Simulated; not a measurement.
# TlNiF₃: magnetic order against temperature

TlNiF₃ (space group Pm3̄m, No. 221), with a = 4.087 Å. Classical Heisenberg spins (768 of them), simulated by Monte Carlo with exchange couplings computed with LDA with a Hubbard term (U − J = 6.0 eV on Ni, a chosen value on which the result depends).

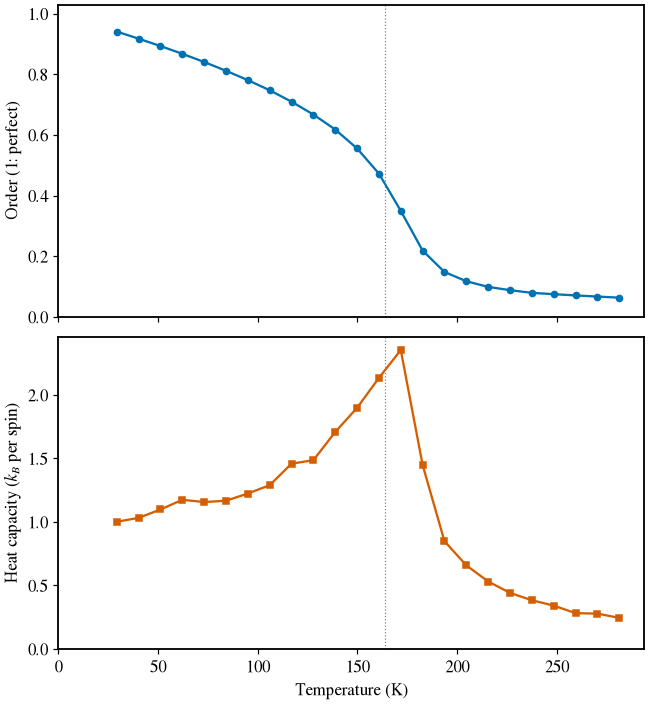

The heat capacity peaks near 164 K, where the antiferromagnetic order breaks down; the grid of temperatures makes this uncertain by some 11 K. Mean-field theory with the same couplings puts the transition at 242 K, about 50 % higher, because it leaves out the fluctuations of neighbouring spins. Couplings and temperature belong to the order that was computed; the real material may order differently. Above the peak a little order remains because the simulated piece of crystal is finite, and the scatter of the points is statistical. Towards low temperature the heat capacity tends to one k_B per spin, not to zero: the spins are classical vectors.

The run says nothing on whether this crystal structure is the stable one.

The run (SCF, exchange couplings and bands, from a saved state, LDA+U, spin-polarised, TlNiF3, 10 atoms, k-mesh 4×8×8, cutoff 420 eV) took 4.3 min on 4 threads of Arm Neoverse V1, shared host. The earlier runs whose files it reads are not counted.
